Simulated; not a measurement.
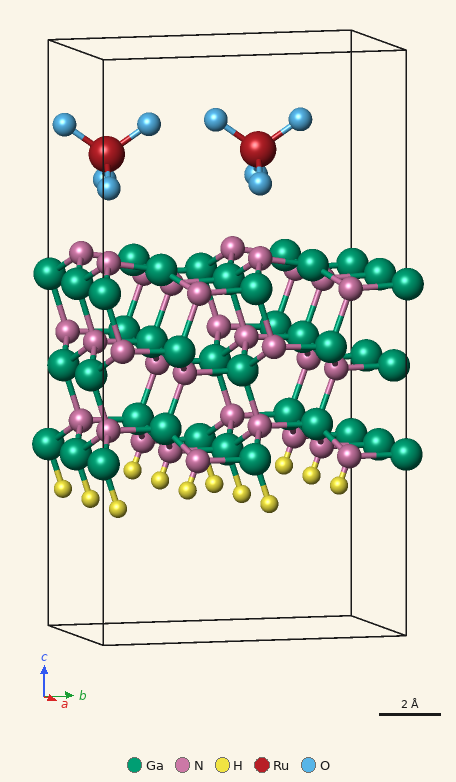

*The input geometry (ball-and-stick view of the 1 × 2 repeat of the cell, with the vacuum cut short, seen slightly off an axis). An atom can appear more than once, as a periodic image.*

Ga12RuH4N12O4: geometry relaxation (part 1 of 4)

Ga12RuH4N12O4 (slab, 33 atoms in the cell), computed with DFT PBE+D3(BJ), scalar-relativistic, plane waves, PAW, no spin polarisation.

The structure derives from an entry of the Crystallography Open Database. The input holds or restrains some coordinates. Forces given for the steps count only the free coordinates. It belongs to a series of runs on one base structure; here: 1 RuO4 a cell, upright, over a top N site.

The input:
```yaml
crystal:
  lattice:
    - [6.3931260417, 0.0, 0.0]
    - [0.0, 5.2085710379, 0.0]
    - [0.0, 0.0, 27.8976762411]
  atoms:
    - { symbol: Ga, position: [0.5, 0.000811033, 0.3392324987] }
    - { symbol: Ga, position: [0.0, 0.000811033, 0.3392324987] }
    - { symbol: "N", position: [0.5, 0.624188967, 0.3392324987] }
    - { symbol: "N", position: [0.0, 0.624188967, 0.3392324987] }
    - { symbol: Ga, position: [0.75, 0.500811033, 0.3723093848] }
    - { symbol: Ga, position: [0.25, 0.500811033, 0.3723093848] }
    - { symbol: "N", position: [0.75, 0.124188967, 0.3723093848] }
    - { symbol: "N", position: [0.25, 0.124188967, 0.3723093848] }
    - { symbol: Ga, position: [0.75, 0.0092534445, 0.4390305032] }
    - { symbol: Ga, position: [0.25, 0.0092534445, 0.4390305032] }
    - { symbol: "N", position: [0.75, 0.6293709559, 0.4380130373] }
    - { symbol: "N", position: [0.25, 0.6293709559, 0.4380130373] }
    - { symbol: Ga, position: [0.0, 0.5011717721, 0.4701235872] }
    - { symbol: Ga, position: [0.5, 0.5011717721, 0.4701235872] }
    - { symbol: "N", position: [0.0, 0.1268203968, 0.4722541694] }
    - { symbol: "N", position: [0.5, 0.1268203968, 0.4722541694] }
    - { symbol: Ga, position: [0.0, 0.0091107632, 0.5417521728] }
    - { symbol: Ga, position: [0.5, 0.0091107632, 0.5417521728] }
    - { symbol: "N", position: [0.0, 0.6329136872, 0.5384107762] }
    - { symbol: "N", position: [0.5, 0.6329136872, 0.5384107762] }
    - { symbol: Ga, position: [0.25, 0.4726786572, 0.5614849047] }
    - { symbol: Ga, position: [0.75, 0.4726786572, 0.5614849047] }
    - { symbol: "N", position: [0.25, 0.1265606485, 0.5714874698] }
    - { symbol: "N", position: [0.75, 0.1265606485, 0.5714874698] }
    - { symbol: H, position: [0.5, 0.0963018963, 0.2854769221] }
    - { symbol: H, position: [0.0, 0.0963018963, 0.2854769221] }
    - { symbol: H, position: [0.5, 0.5564592454, 0.3047707732] }
    - { symbol: H, position: [0.0, 0.5564592454, 0.3047707732] }
    - { symbol: Ru, position: [0.5378823383, 0.1903464237, 0.6957738071] }
    - { symbol: O, position: [0.4859151568, -0.0700119236, 0.731160267] }
    - { symbol: O, position: [0.75, 0.1265606485, 0.6603837627] }
    - { symbol: O, position: [0.5898495198, 0.450704771, 0.731160267] }
    - { symbol: O, position: [0.3257646765, 0.2541321989, 0.6603837627] }
basis:
  ecutwfc: 420
kpoints:
  mp_grid: { grid: [3, 3, 1] }
hamiltonian:
  xc: pbe
  dispersion: d3bj
scf:
  occupations: { method: gaussian, width: 0.05 }
output:
  forces: true
  eigenvalues: true
  write_density: true
  write_potential: true
  elf: true
  volumetric_format: npy
relax:
  adjacent_minimum: "off"
  f_tol: 0.04
  max_steps: 100
  constraints: [{ sites: [0, 1, 2, 3, 4, 5, 6, 7] }]
efield:
  axis: 3
  dipole_correction: true
  ramp_width: 0.04
```

Command:
```bash
dft run input.yaml --threads 4 --pin off --max-ram 10240MiB --backend cpu --events-out ev --progress --plain --runs-dir out
```

Output:
```
Engine: dft, x86_64-unknown-linux-gnu
Pseudopotentials: kind: paw
Pseudopotential: Ga, paw, valence charge 13, recommended cutoff 420 eV (normal), Ga.paw
Pseudopotential: N, paw, valence charge 5, recommended cutoff 420 eV (normal), N.paw
Pseudopotential: H, paw, valence charge 1, recommended cutoff 420 eV (normal), H.paw
Pseudopotential: Ru, paw, valence charge 16, recommended cutoff 420 eV (normal), Ru.paw
Pseudopotential: O, paw, valence charge 6, recommended cutoff 420 eV (normal), O.paw
Functional definition: PBE
  parameter kappa = 0.804
  parameter beta = 0.06672455060314922
  exchange = pbe_x(kappa = kappa, mu = beta*pi^2/3)
  correlation = pbe_c(beta = beta)
Crystal: 33 atoms, lattice volume = 928.966 Å³
Basis set: ecut = 420 eV, 18201 PW (Γ), exchange–correlation on 90×72×384 points (8 copies of the dense FFT grid, shifted against one another)
Bands: 163, of which v1, the nominal top of the filled ones, is band 130 counted from 1 (129 counted from 0)
Symmetry: 1 space group operations
Space group: P1 (ITA 1), of the structure as read, at distance tolerance 9.8e-5 Å
k-points: 5 of 9 (time reversal used)
Non-local potential: Ga, projectors of the file, l = 0: 2, l = 1: 2, l = 2: 3, l = 3: 1
Non-local potential: N, projectors of the file, l = 0: 2, l = 1: 2, l = 2: 1
Non-local potential: H, projectors of the file, l = 0: 2, l = 1: 1
Non-local potential: Ru, projectors of the file, l = 0: 3, l = 1: 2, l = 2: 2, l = 3: 1
Non-local potential: O, projectors of the file, l = 0: 2, l = 1: 2, l = 2: 1
PAW form: soft (Blöchl's): semilocal exchange-correlation on the pseudo side does not see the compensation charge
PAW one-centre angular grid: Ga, 590 points (default); XC on 64 Gauss nodes
PAW one-centre angular grid: N, 110 points (default); XC on 64 Gauss nodes
PAW one-centre angular grid: H, 110 points (default); XC on 64 Gauss nodes
PAW one-centre angular grid: Ru, 590 points (default); XC on 64 Gauss nodes
PAW one-centre angular grid: O, 110 points (default); XC on 64 Gauss nodes
Initial density: superposition of atomic densities (neutral atoms: chi_scale 0, normalization atom), corrected by the library's trained network
Initial wavefunctions: pseudopotential atomic-orbital guess
Functional: x = pbe(κ = 0.804, μ = 0.2195149727645171), c = pbe(β = 0.06672455060314922)
SCF iter   1: F=—  HF=-58222.284742 eV  |F-HF|=—  |Δ(HF+E_count)|=         —  Δρ=5.45e-3  dr2=5.48e-1  ethr=1.77e-3  p=-0.441 e·Å  D=-8.60e-2 V/Å  ΔV_dip=2.40 eV  dr2_dipole=9.43e-2  V_vac-E_F(+/−)=6.65/4.25 eV  ⟨swp⟩=7.0  Hψ=3482  notcnv=0  defer=105
efield: sawtooth ramp at fractional position 0.9883 (placed from the atoms, in the widest stretch of the axis that holds none; the zero of the levels goes with the place), width 0.0400; the density the first Hamiltonian is built on has a dipole p = -0.441 e·Å; the dipole correction subtracts the counter field D = -8.60e-2 V/Å, which shifts the + side's vacuum level by +2.40 eV against the − side's; the planar-averaged density in the ramp window peaks in size at 3.1e-5 e/Å³
preconditioner: auto → Resta (q_TF=auto, 2.207 Å⁻¹)  ε∞=2.6  [insulator: Δε(μ)=1.655 eV  Ē_g=15.268 eV  σ=0.050 eV  W_gap=1.00  n_scr=156 (ndim 8)  ℏωp=19.3 eV  f_vac=0.575  D(μ)=0.00/eV (n_scr^D=0)  ε∞_Penn≈2.6  vacuum switching on, ρ_ref=1.7e-2 e/Å³]
SCF iter   2: F=—  HF=-58222.230715 eV  |F-HF|=—  |Δ(HF+E_count)|=   5.40e-2  Δρ=6.83e-3  dr2=6.04e-1  ethr=2.11e-4  p=-0.215 e·Å  D=-4.19e-2 V/Å  ΔV_dip=1.17 eV  dr2_dipole=6.92e-5  V_vac-E_F(+/−)=6.41/5.25 eV  ⟨swp⟩=3.0  Hψ=1658  notcnv=0  defer=128
SCF iter   3: F=—  HF=-58222.172961 eV  |F-HF|=—  |Δ(HF+E_count)|=   5.78e-2  Δρ=2.94e-3  dr2=1.14e-1  ethr=2.11e-4  p=-0.219 e·Å  D=-4.26e-2 V/Å  ΔV_dip=1.19 eV  dr2_dipole=5.67e-4  V_vac-E_F(+/−)=6.27/5.09 eV  ⟨swp⟩=2.6  Hψ=1510  notcnv=0  defer=126
SCF iter   4: F=—  HF=-58222.162599 eV  |F-HF|=—  |Δ(HF+E_count)|=   1.04e-2  Δρ=1.40e-3  dr2=2.21e-2  ethr=4.39e-5  p=-0.226 e·Å  D=-4.40e-2 V/Å  ΔV_dip=1.23 eV  dr2_dipole=1.67e-3  V_vac-E_F(+/−)=6.34/5.11 eV  ⟨swp⟩=2.0  Hψ=1123  notcnv=0  defer=126
SCF iter   5: F=—  HF=-58222.161255 eV  |F-HF|=—  |Δ(HF+E_count)|=   1.34e-3  Δρ=7.43e-4  dr2=6.51e-3  ethr=8.51e-6  p=-0.201 e·Å  D=-3.92e-2 V/Å  ΔV_dip=1.09 eV  dr2_dipole=3.35e-4  V_vac-E_F(+/−)=6.28/5.19 eV  ⟨swp⟩=2.0  Hψ=1317  notcnv=0  defer=126
SCF iter   6: F=—  HF=-58222.161279 eV  |F-HF|=—  |Δ(HF+E_count)|=   2.33e-5  Δρ=3.88e-4  dr2=1.56e-3  ethr=2.50e-6  p=-0.203 e·Å  D=-3.95e-2 V/Å  ΔV_dip=1.10 eV  dr2_dipole=1.28e-5  V_vac-E_F(+/−)=6.29/5.19 eV  ⟨swp⟩=1.8  Hψ=849  notcnv=0  defer=126
SCF iter   7: F=—  HF=-58222.161355 eV  |F-HF|=—  |Δ(HF+E_count)|=   7.68e-5  Δρ=1.41e-4  dr2=1.68e-4  ethr=5.99e-7  p=-0.202 e·Å  D=-3.94e-2 V/Å  ΔV_dip=1.10 eV  dr2_dipole=8.25e-8  V_vac-E_F(+/−)=6.29/5.19 eV  ⟨swp⟩=2.0  Hψ=1309  notcnv=0  defer=126
SCF iter   8: F=-58222.161459 eV  HF=-58222.161443 eV  |F-HF|=1.62e-5  |Δ(HF+E_count)|=   8.72e-5  Δρ=5.84e-5  dr2=3.04e-5  ethr=1.54e-8  p=-0.201 e·Å  D=-3.92e-2 V/Å  ΔV_dip=1.09 eV  dr2_dipole=9.18e-7  V_vac-E_F(+/−)=6.28/5.19 eV  ⟨swp⟩=25.6  Hψ=9561  notcnv=0
SCF 1 converged in 8 iterations: F = -58222.161459 eV  dr2 = 3.04e-5
  greatest PAW one-centre occupation: 0.997 electrons in one spin orbital (limit 2), on the Ru atom at site 28 (counted from 0), in its partial waves of l = 0
relax step   1: F+E_penalty+E_count = -58222.16145889 eV  Δ(F+E_penalty+E_count) = +0.000e0 eV  max|allowed force component| = 1.430e0 eV/Å  Δτ_max = 0.0000 Å  (8 SCF iters, dr2 threshold 4.00e-5 eV, accepted)
Initial density: handed on by an earlier stage of this run
Initial wavefunctions: those handed on with the density
iter 1 solved again at ethr=2.54e-4 eV; its pass at ethr=3.10e-3 eV (dr2=6.59e-1 eV) is discarded
SCF iter   1: F=—  HF=-58222.490595 eV  |F-HF|=—  |Δ(HF+E_count)|=         —  Δρ=8.74e-3  dr2=6.16e-1  ethr=2.54e-4  p=-0.201 e·Å  D=-3.92e-2 V/Å  ΔV_dip=1.09 eV  dr2_dipole=1.72e-2  V_vac-E_F(+/−)=6.31/5.22 eV  ⟨swp⟩=1.8  Hψ=2901  notcnv=0  defer=125
efield: sawtooth ramp at fractional position 0.9883 (handed on by an earlier solve), width 0.0400; the density the first Hamiltonian is built on has a dipole p = -0.201 e·Å; the dipole correction subtracts the counter field D = -3.92e-2 V/Å, which shifts the + side's vacuum level by +1.09 eV against the − side's; the planar-averaged density in the ramp window peaks in size at 7.3e-6 e/Å³
preconditioner: auto → Resta (q_TF=auto, 2.207 Å⁻¹)  ε∞=2.6  [insulator: Δε(μ)=1.099 eV  Ē_g=15.221 eV  σ=0.050 eV  W_gap=1.00  n_scr=156 (ndim 8)  ℏωp=19.3 eV  f_vac=0.576  D(μ)=0.00/eV (n_scr^D=0)  ε∞_Penn≈2.6  vacuum switching on, ρ_ref=1.7e-2 e/Å³]
SCF iter   2: F=—  HF=-58222.460051 eV  |F-HF|=—  |Δ(HF+E_count)|=   3.05e-2  Δρ=9.07e-3  dr2=1.25e0  ethr=2.37e-4  p=-0.077 e·Å  D=-1.49e-2 V/Å  ΔV_dip=0.42 eV  dr2_dipole=1.33e-1  V_vac-E_F(+/−)=5.95/5.54 eV  ⟨swp⟩=3.0  Hψ=1398  notcnv=0  defer=125
SCF iter   3: F=—  HF=-58222.408531 eV  |F-HF|=—  |Δ(HF+E_count)|=   5.15e-2  Δρ=6.18e-3  dr2=5.61e-1  ethr=2.37e-4  p=-0.238 e·Å  D=-4.64e-2 V/Å  ΔV_dip=1.30 eV  dr2_dipole=5.33e-2  V_vac-E_F(+/−)=6.41/5.12 eV  ⟨swp⟩=3.0  Hψ=1644  notcnv=0  defer=125
SCF iter   4: F=—  HF=-58222.364405 eV  |F-HF|=—  |Δ(HF+E_count)|=   4.41e-2  Δρ=3.58e-3  dr2=1.68e-1  ethr=2.16e-4  p=-0.198 e·Å  D=-3.85e-2 V/Å  ΔV_dip=1.07 eV  dr2_dipole=8.37e-3  V_vac-E_F(+/−)=6.25/5.18 eV  ⟨swp⟩=2.0  Hψ=805  notcnv=0  defer=125
SCF iter   5: F=—  HF=-58222.344385 eV  |F-HF|=—  |Δ(HF+E_count)|=   2.00e-2  Δρ=1.39e-3  dr2=2.11e-2  ethr=6.48e-5  p=-0.181 e·Å  D=-3.52e-2 V/Å  ΔV_dip=0.98 eV  dr2_dipole=2.54e-3  V_vac-E_F(+/−)=6.23/5.25 eV  ⟨swp⟩=2.0  Hψ=1112  notcnv=0  defer=125
SCF iter   6: F=—  HF=-58222.348019 eV  |F-HF|=—  |Δ(HF+E_count)|=   3.63e-3  Δρ=1.49e-3  dr2=3.74e-2  ethr=8.13e-6  p=-0.131 e·Å  D=-2.55e-2 V/Å  ΔV_dip=0.71 eV  dr2_dipole=5.25e-3  V_vac-E_F(+/−)=6.12/5.41 eV  ⟨swp⟩=2.0  Hψ=1450  notcnv=0  defer=125
SCF iter   7: F=—  HF=-58222.343557 eV  |F-HF|=—  |Δ(HF+E_count)|=   4.46e-3  Δρ=5.25e-4  dr2=6.97e-3  ethr=8.13e-6  p=-0.145 e·Å  D=-2.83e-2 V/Å  ΔV_dip=0.79 eV  dr2_dipole=1.37e-3  V_vac-E_F(+/−)=6.15/5.36 eV  ⟨swp⟩=2.0  Hψ=1458  notcnv=0  defer=125
SCF iter   8: F=—  HF=-58222.342800 eV  |F-HF|=—  |Δ(HF+E_count)|=   7.57e-4  Δρ=3.15e-4  dr2=2.43e-3  ethr=2.68e-6  p=-0.153 e·Å  D=-2.97e-2 V/Å  ΔV_dip=0.83 eV  dr2_dipole=3.80e-4  V_vac-E_F(+/−)=6.17/5.34 eV  ⟨swp⟩=2.0  Hψ=827  notcnv=0  defer=125
SCF iter   9: F=—  HF=-58222.342512 eV  |F-HF|=—  |Δ(HF+E_count)|=   2.88e-4  Δρ=7.31e-5  dr2=1.14e-4  ethr=9.33e-7  p=-0.158 e·Å  D=-3.08e-2 V/Å  ΔV_dip=0.86 eV  dr2_dipole=2.01e-5  V_vac-E_F(+/−)=6.18/5.32 eV  ⟨swp⟩=1.2  Hψ=688  notcnv=0  defer=125
SCF iter  10: F=-58222.342494 eV  HF=-58222.342497 eV  |F-HF|=3.19e-6  |Δ(HF+E_count)|=   1.51e-5  Δρ=2.72e-5  dr2=6.01e-6  ethr=3.85e-8  p=-0.160 e·Å  D=-3.11e-2 V/Å  ΔV_dip=0.87 eV  dr2_dipole=8.69e-8  V_vac-E_F(+/−)=6.18/5.31 eV  ⟨swp⟩=23.4  Hψ=8913  notcnv=0
SCF 2 converged in 10 iterations: F = -58222.342494 eV  dr2 = 6.01e-6
[... from here on the iterations of each SCF are left out, up to the last one ...]
relax step   2: F+E_penalty+E_count = -58222.34249420 eV  Δ(F+E_penalty+E_count) = -1.810e-1 eV  max|allowed force component| = 3.832e-1 eV/Å  Δτ_max = 0.1994 Å  (10 SCF iters, dr2 threshold 1.00e-4 eV, accepted)
[... from here on the SCF iterations and repeated set-up lines of each step are left out, up to the last step ...]
SCF 3 converged in 10 iterations: F = -58222.415732 eV  dr2 = 6.35e-6
relax step   3: F+E_penalty+E_count = -58222.41573213 eV  Δ(F+E_penalty+E_count) = -7.324e-2 eV  max|allowed force component| = 3.536e-1 eV/Å  Δτ_max = 0.1950 Å  (10 SCF iters, dr2 threshold 9.18e-6 eV, accepted)
SCF 4 converged in 9 iterations: F = -58222.473684 eV  dr2 = 6.48e-6
relax step   4: F+E_penalty+E_count = -58222.47368418 eV  Δ(F+E_penalty+E_count) = -5.795e-2 eV  max|allowed force component| = 3.237e-1 eV/Å  Δτ_max = 0.1950 Å  (9 SCF iters, dr2 threshold 8.98e-6 eV, accepted)
SCF 5 converged in 8 iterations: F = -58222.526287 eV  dr2 = 1.37e-5
relax step   5: F+E_penalty+E_count = -58222.52628652 eV  Δ(F+E_penalty+E_count) = -5.260e-2 eV  max|allowed force component| = 3.073e-1 eV/Å  Δτ_max = 0.1949 Å  (8 SCF iters, dr2 threshold 8.78e-5 eV, accepted)
SCF 6 converged in 8 iterations: F = -58222.577057 eV  dr2 = 5.72e-5
relax step   6: F+E_penalty+E_count = -58222.57705700 eV  Δ(F+E_penalty+E_count) = -5.077e-2 eV  max|allowed force component| = 3.944e-1 eV/Å  Δτ_max = 0.2000 Å  (8 SCF iters, dr2 threshold 7.91e-5 eV, accepted)
SCF 7 converged in 8 iterations: F = -58222.633832 eV  dr2 = 6.27e-5
relax step   7: F+E_penalty+E_count = -58222.63383208 eV  Δ(F+E_penalty+E_count) = -5.678e-2 eV  max|allowed force component| = 3.179e-1 eV/Å  Δτ_max = 0.1950 Å  (8 SCF iters, dr2 threshold 1.00e-4 eV, accepted)
SCF 8 converged in 9 iterations: F = -58222.694016 eV  dr2 = 4.55e-6
relax step   8: F+E_penalty+E_count = -58222.69401552 eV  Δ(F+E_penalty+E_count) = -6.018e-2 eV  max|allowed force component| = 2.329e-1 eV/Å  Δτ_max = 0.1950 Å  (9 SCF iters, dr2 threshold 6.57e-5 eV, accepted)
SCF 9 converged in 9 iterations: F = -58222.751841 eV  dr2 = 5.12e-6
relax step   9: F+E_penalty+E_count = -58222.75184058 eV  Δ(F+E_penalty+E_count) = -5.783e-2 eV  max|allowed force component| = 1.853e-1 eV/Å  Δτ_max = 0.1949 Å  (9 SCF iters, dr2 threshold 2.91e-5 eV, accepted)
SCF 10 converged in 9 iterations: F = -58222.803091 eV  dr2 = 6.79e-6
relax step  10: F+E_penalty+E_count = -58222.80309107 eV  Δ(F+E_penalty+E_count) = -5.125e-2 eV  max|allowed force component| = 1.452e-1 eV/Å  Δτ_max = 0.1950 Å  (9 SCF iters, dr2 threshold 1.84e-5 eV, accepted)
SCF 11 converged in 11 iterations: F = -58222.842899 eV  dr2 = 1.31e-6
relax step  11: F+E_penalty+E_count = -58222.84289949 eV  Δ(F+E_penalty+E_count) = -3.981e-2 eV  max|allowed force component| = 1.697e-1 eV/Å  Δτ_max = 0.2000 Å  (11 SCF iters, dr2 threshold 1.29e-5 eV, accepted)
SCF 12 converged in 10 iterations: F = -58222.894251 eV  dr2 = 6.44e-6
relax step  12: F+E_penalty+E_count = -58222.89425082 eV  Δ(F+E_penalty+E_count) = -5.135e-2 eV  max|allowed force component| = 1.506e-1 eV/Å  Δτ_max = 0.1921 Å  (10 SCF iters, dr2 threshold 1.77e-5 eV, accepted)
SCF 13 converged in 9 iterations: F = -58222.959101 eV  dr2 = 1.29e-5
relax step  13: F+E_penalty+E_count = -58222.95910052 eV  Δ(F+E_penalty+E_count) = -6.485e-2 eV  max|allowed force component| = 3.551e-1 eV/Å  Δτ_max = 0.1951 Å  (9 SCF iters, dr2 threshold 1.79e-5 eV, accepted)
SCF 14 converged in 10 iterations: F = -58223.044820 eV  dr2 = 1.06e-5
relax step  14: F+E_penalty+E_count = -58223.04482003 eV  Δ(F+E_penalty+E_count) = -8.572e-2 eV  max|allowed force component| = 2.731e-1 eV/Å  Δτ_max = 0.1950 Å  (10 SCF iters, dr2 threshold 9.93e-5 eV, accepted)
SCF 15 converged in 9 iterations: F = -58223.110709 eV  dr2 = 3.38e-5
```

Time and hardware: a run of the PBE+D3(BJ) relaxation behind this (33 atoms in its input) took 27 min of wall time on 4 threads of Arm Neoverse V1, with a peak memory of 3.3 GiB. The host was shared, and the program was a development build.
